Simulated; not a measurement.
# Which transitions make the dielectric constant of MgS?

Niningerite (MgS), cubic, space group Fm3̄m (No. 225); a = 5.203 Å. The run used PBE, from independent transitions between the bands, on a mesh of 6 × 6 × 6 k-points, with Gaussian lines of 0.25 eV full width.

By the Kramers–Kronig relation, ε₂ at all energies fixes ε₁ at zero, which with the ions held still is ε∞.

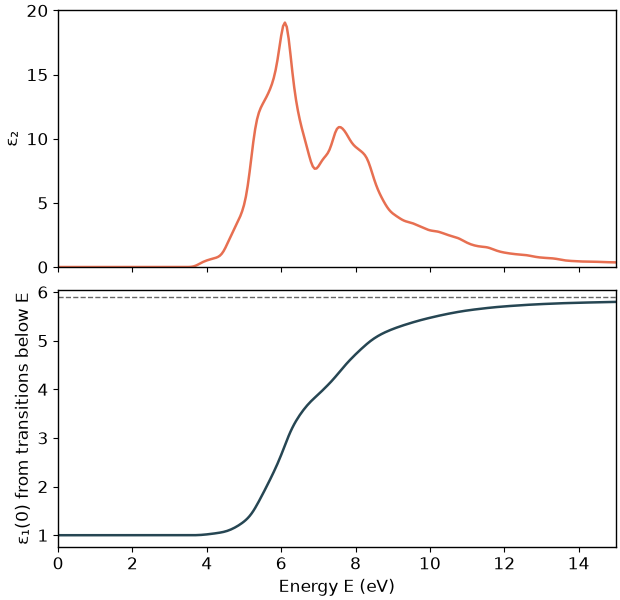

The lower curve adds up the transitions by ε₁(0) = 1 + (2/π) ∫ ε₂(E)/E dE, from zero to the energy on the axis. The dashed line marks where the run's own curve of ε₁ starts, 5.90. Half of what exceeds 1 is reached at 6.5 eV; transitions above 8 eV add 1.18. The integral ends at 5.80, so a small part comes from transitions beyond the plot. Weighted with E instead of 1/E, the same integral counts electrons: up to 15 eV it comes to 6.3 electrons for each MgS.

Without local fields ε∞ as a rule comes out larger than with them. The attraction between electron and hole is left out; it would move strength to lower energies. Since PBE tends to underestimate gaps, a measured ε∞ is probably lower.

Unless a measurement is named, the values are calculated.

Run time: 2 s on 4 threads of Arm Neoverse V1, shared host (SCF and optical response, PBE, MgS, 2 atoms, k-mesh 7×7×7, cutoff 420 eV, dense mesh 6×6×6).
